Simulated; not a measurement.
# Ni_Mg in MgF₂: formation energy and charge states

Ni on a Mg site (Ni_Mg) in MgF₂ (P4₂/mnm), in a supercell of 72 atoms, by PBEsol. Formation energies are given with chemical potentials of the pure elements. For Mg that is the Mg-rich limit. Other conditions shift all charge states alike, by an amount that depends on the compounds of Ni too. The solid line is the lowest formation energy, dotted lines continue each charge state, and the slope is the charge.

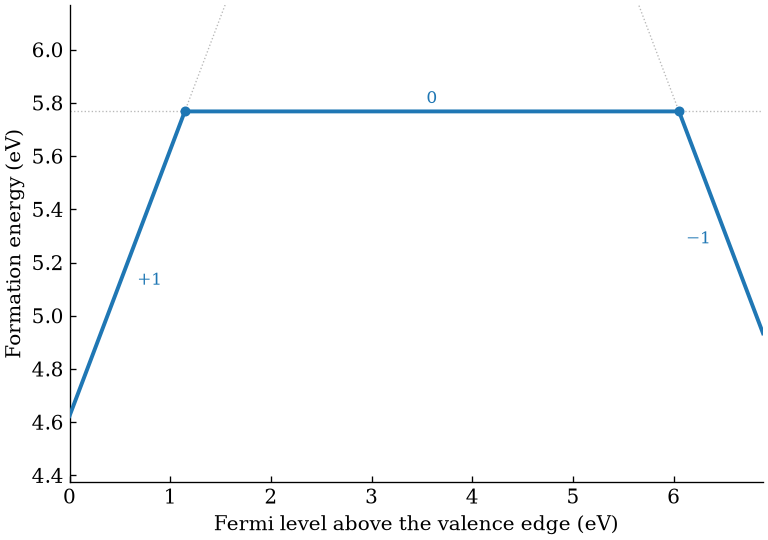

As the Fermi level rises through the gap, the lowest state goes +1 → 0 → −1. The transition levels are ε(+1/0) = 1.15 eV and ε(0/−1) = 6.05 eV above the valence edge.

```
charge state  formation energy at the valence edge (eV)  at the conduction edge (eV)
          +1                                       4.62                        11.51
           0                                       5.77                         5.77
          −1                                      11.82                         4.93
```

Charge states from +1 to −1 were run. The corrections for finite cell size reach 0.45 eV. The gap of 6.89 eV is that of PBEsol, which is as a rule too small; with a hybrid functional levels can move by an eV or more too. The chemical potential of Ni is that of the pure element; where a compound with the host's elements holds it more firmly, the true limit is lower, which raises all these energies alike and leaves the levels alone.

Unless a measurement is named, the values are calculated.

Wall times in the study that this comes from, which may hold more runs than are used here, all on 4 threads of Arm Neoverse V2, shared host:

| run | level | formula | atoms | charge | k-mesh | cutoff | runs | wall time |
| --- | --- | --- | --- | --- | --- | --- | --- | --- |
| relaxation of atoms | PBEsol, spin-polarised | Mg23NiF48 | 72 | -1 | 1×1×1 | 420 eV | 1 | 5.1 min |
| relaxation of atoms | PBEsol | Mg23NiF48 | 72 | 0 | 1×1×1 | 420 eV | 1 | 1.8 min |
| relaxation of atoms | PBEsol, spin-polarised | Mg23NiF48 | 72 | 0 | 1×1×1 | 420 eV | 1 | 1.8 min |
| relaxation of atoms | PBEsol, spin-polarised | Mg23NiF48 | 72 | +1 | 1×1×1 | 420 eV | 2 | 2.6 to 8.5 min each |
| relaxation of atoms | PBEsol | MgF2 | 18 | 0 | 2×2×1 | 420 eV | 1 | 1.9 s |
| SCF and bands | PBEsol | MgF2 | 6 | 0 | 6×6×9 | 420 eV | 2 | 2.5 to 2.7 s each |
| SCF and fields at the nuclei, from a saved state | PBEsol, spin-polarised | Mg23NiF48 | 72 | -1 | 2×2×2 | 420 eV | 1 | 3.2 min |
| SCF, from a saved state | PBEsol | Mg23NiF48 | 72 | 0 | 2×2×2 | 420 eV | 4 | 1.8 to 3.2 min each |
| SCF and fields at the nuclei, from a saved state | PBEsol, spin-polarised | Mg23NiF48 | 72 | 0 | 2×2×2 | 420 eV | 1 | 2.8 min |
| SCF and fields at the nuclei, from a saved state | PBEsol, spin-polarised | Mg23NiF48 | 72 | +1 | 2×2×2 | 420 eV | 2 | 2.8 to 3.4 min each |
| SCF | PBEsol | MgF2 | 18 | 0 | 4×4×2 | 420 eV | 1 | 1.3 s |
| place-levels (post-processing) | PBEsol | Mg23NiF48 | 72 | 0 | – | – | 1 | 0.48 s |

Each time is that of one step. Some steps read the files of earlier runs, which need not all be listed here.
